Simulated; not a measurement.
## Run report: CH5FSe, single-point calculation

System: CH5FSe, SMILES CF.[SeH2].
Method: RKS wB97X-V/def2-TZVPPD.

The geometry is a complex of two molecules. The geometry comes from this level: PBE0-D4/def2-TZVP.

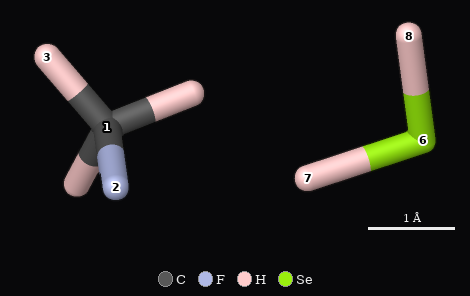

Figure 1. The structure (stick view, seen at a tilt; atoms are numbered from 1 in the order of the input). Bond lengths as drawn: C–F 1.38 Å, C–H 1.09 Å and H–Se 1.47 Å.

Input file
```yaml
crystal:
  periodic: [false, false, false]
  atoms:
    - {symbol: C, position_ang: [0.004015, -0.065947, -1.410773]}
    - {symbol: F, position_ang: [-0.787273, 0.863749, -0.762773]}
    - {symbol: H, position_ang: [0.793135, 0.460232, -1.951388]}
    - {symbol: H, position_ang: [-0.616955, -0.629914, -2.109438]}
    - {symbol: H, position_ang: [0.438566, -0.736685, -0.666715]}
    - {symbol: Se, position_ang: [-0.164256, -0.557288, 2.557797]}
    - {symbol: H, position_ang: [-0.671457, 0.371080, 1.540158]}
    - {symbol: H, position_ang: [1.004124, 0.294872, 2.803031]}
basis:
  gaussian: {orbitals: "def2-TZVPPD.json"}
hamiltonian: {xc: {name: wB97X-V}}
```

Run as:
```bash
dft run in.yaml --threads 4 --pin off --events-out ev --progress --plain --max-ram 9574MiB
```

Log
```
Functional definition: wB97X-V
  name "wB97X-V"
  cite "Mardirossian & Head-Gordon, Phys. Chem. Chem. Phys. 16, 9904 (2014) doi:10.1039/C3CP54374A"
  cite "Becke, J. Chem. Phys. 107, 8554 (1997) doi:10.1063/1.475007"
  cite "Vydrov & Van Voorhis, J. Chem. Phys. 133, 244103 (2010) doi:10.1063/1.3521275"
  parameter omega = 0.3/bohr
  parameter cx = 0.167
  parameter cx1 = 0.603
  parameter cx2 = 1.194
  parameter css0 = 0.556
  parameter css1 = -0.257
  parameter cos0 = 1.219
  parameter cos1 = -1.850
  parameter b = 6.0
  parameter c = 0.01
  exchange = spin_sum(e_x_unif_sr(omega)*poly(b97_u_x, 1 - cx, cx1, cx2)) + cx*exact_x_sr(omega) + exact_x_lr(omega)
  correlation = spin_sum(e_c_pw_same_spin*poly(b97_u_same, css0, css1))
      + integral(e_c_pw_opposite_spin*poly(b97_u_opposite, cos0, cos1)) + vv10(b, c)
1103 factors; their error is unknown
307 factors; integrals over basis functions are off by at most 3.9e-5 eV
mean field evaluation 1: about -69177.7863 eV, gradient 2.5e1 eV
mean field evaluation 2: about -69178.4544 eV, gradient 2.0e1 eV
mean field evaluation 4: about -69178.9804 eV, gradient 1.1e0 eV
mean field evaluation 8: about -69179.1723 eV, gradient 4.9e-1 eV
mean field evaluation 16: about -69179.1725 eV, gradient 1.9e-5 eV
mean field -69179.17252854 eV, -2542.2876990964 hartree, gradient 1.9e-5 eV, S^2 0.000000; 0 other end points of the search recorded, 0 dependent functions left out
reference -69179.17252574 eV, -2542.2876989936 hartree; 27, 27 occupied and 192, 192 virtual orbitals, 1103 factors
Total energy: -69179.17252574 eV, -2542.2876989936 hartree
```

Summary

- outcome: converged
- total energy: −69179.1725 eV
- SCF solution under orbital rotations: stable
- hardware: 4 threads of Intel Xeon, 31 GiB of memory available, shared host
- wall time: 2.6 s (CPU time 9.5 s)
- peak memory: 0.67 GiB
